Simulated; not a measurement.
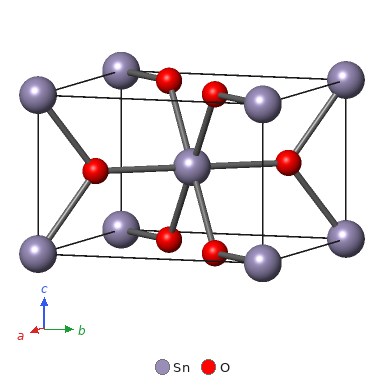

System: SnO₂, space group Pnnm (No. 58). The picture shows the cell.

Starting cell:
```
CELL_PARAMETERS angstrom
4.78800 0.00000 0.00000
0.00000 4.86658 0.00000
0.00000 0.00000 3.24090
ATOMIC_POSITIONS crystal
Sn 0.00000 0.00000 0.00000
Sn 0.50000 0.50000 0.50000
O 0.70815 0.67896 0.00000
O 0.20814 0.82104 0.50000
O 0.79185 0.17896 0.50000
O 0.29185 0.32104 0.00000
```

How it was computed, with an electronic-structure code: Born effective charges by linear response at the zone centre, in units of the proton charge, Cartesian axes of the given cell; plane-wave DFT, no spin polarisation. Level: PBE.

```json
{"setting": "k mesh", "value": "6×6×8"}
{"setting": "occupations", "value": "fixed"}
{"setting": "potentials", "value": "built-in PAW"}
{"setting": "wave cutoff", "value": "420 eV"}
{"setting": "density cutoff", "value": "1680 eV"}
{"setting": "program settings", "value": "xc grid level 2, xc grid task dfpt_response"}
```

Describe the result: the mean Born effective charge of each atom. The cases: Sn 1; Sn 2; O 1; O 2; O 3; O 4.

Sn 1 and Sn 2 share the largest size, 4.30 e, and the charges add up to 0.00 e. Sn 1 and Sn 2 are equally anisotropic; for Sn 1: its diagonal components run from 4.11 to 4.58 e. The Born charge xx, in e, is 4.106 for Sn 1, 4.106 for Sn 2, −2.053 for O 1, −2.053 for O 2, −2.053 for O 3 and −2.053 for O 4. The Born charge zz, in e, is 4.575 for Sn 1, 4.575 for Sn 2, −2.287 for O 1, −2.287 for O 2, −2.287 for O 3 and −2.287 for O 4.

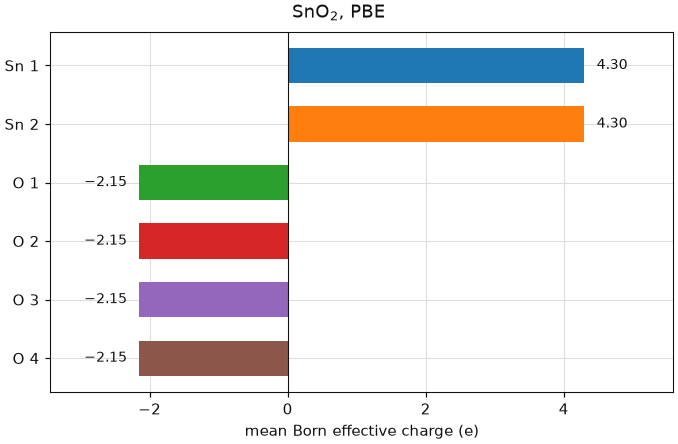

Keep in mind: spin-orbit coupling left out, heavy elements.

Run time: a run of the PBE phonon calculation behind this took 4.8 min (wall time) on one thread of Intel Xeon at 2.3 GHz, with a peak memory of 1.7 GiB. Launch command: `dft run input.yaml --threads 1 --pin off --max-ram 3584MiB --backend cpu --events-out ev --progress --plain --runs-dir out`. The host was shared with other jobs. The program was a development build.
